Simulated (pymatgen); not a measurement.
# TiHgO₃ seen with X-rays and with neutrons

TiHgO₃ in the trigonal space group R3̄c; a = 5.378 Å and c = 13.604 Å. The two patterns below are simulations from the same structure, for Cu Kα radiation (1.5418 Å) and neutrons of 2.52 Å (without magnetic scattering). The axis d doesn’t depend on the wavelength, so lines of the same planes stand at the same place.

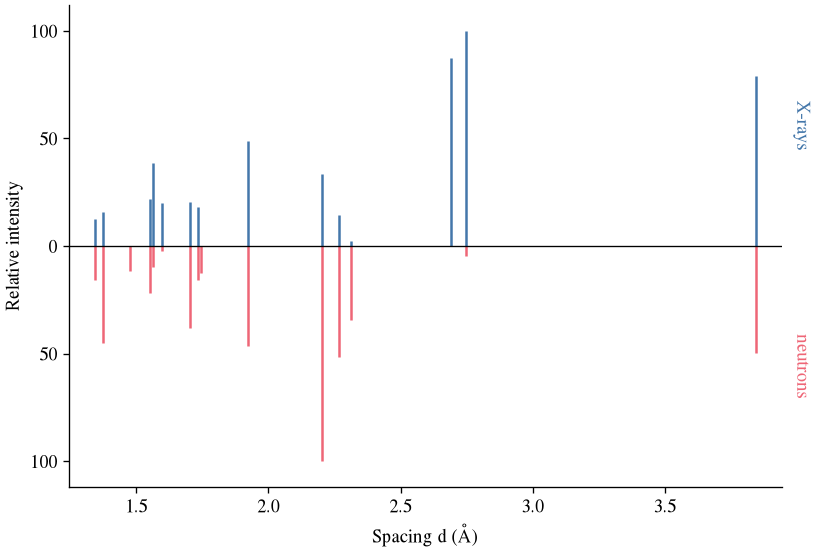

In the range that both cover, (104) (d = 2.747 Å) is the strongest line with X-rays and (202) (d = 2.203 Å) with neutrons. (202) goes from 33 % with X-rays to 100 % with neutrons. (104) goes from 100 % with X-rays to 5 % with neutrons. X-rays scatter from electrons, so Hg with 80 of them outweighs O with 8, and the atoms' scattering falls off towards small d. Neutrons scatter from nuclei, without such a fall-off, and with scattering lengths that have nothing to do with the number of electrons: 12.7 fm for Hg, −3.4 fm for Ti and 5.8 fm for O. The negative sign of Ti means a phase opposite to that of the other nuclei. Both patterns are scaled to their strongest line in the range shown; lines under about 1 % are missing.

Wall times of the underlying runs (pymatgen, TiHgO3), all on 1 thread of Arm Neoverse V1, shared host:

| run | wall time |
| --- | --- |
| X-ray powder pattern | 1.6 s |
| neutron powder pattern | 1.6 s |
